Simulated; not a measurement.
# VO₂: which moments are parallel?

VO₂ in the tetragonal space group P4₂/mnm. Collinear spins, LDA+U. Red arrows stand for moments up, blue ones for moments down; the arrows' direction in space is only a way to draw them. Other atoms are drawn small. Thin lines mark a cell that repeats in the calculation.

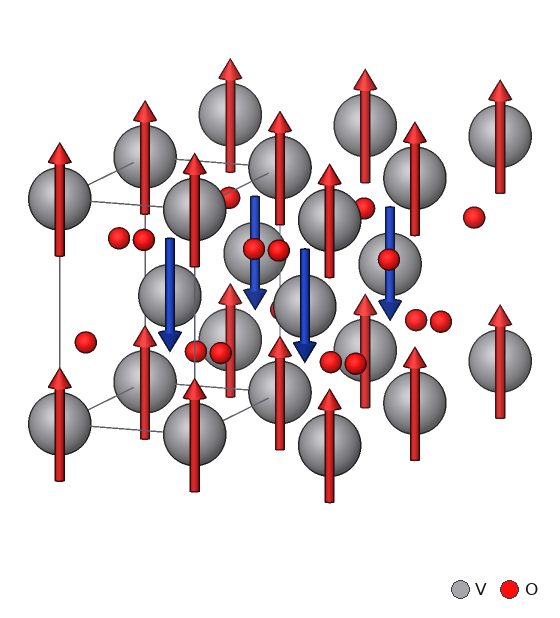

The V atoms carry 0.80 μB each, as the program attributes them to the atoms. Counted once each, as many moments point up as down, so the order is antiferromagnetic; the picture shows some atoms more than once. Seen from any one V atom, both V at 2.87 Å are parallel; all eight V at 3.51 Å are antiparallel; all four V at 4.53 Å are parallel. Whether this order is the lowest in energy takes runs of other orders to tell.

Run time: 7.4 s on 4 threads of Arm Neoverse V2, shared host (SCF, LDA+U, spin-polarised, VO2, 6 atoms, k-mesh 6×6×10, cutoff 420 eV).
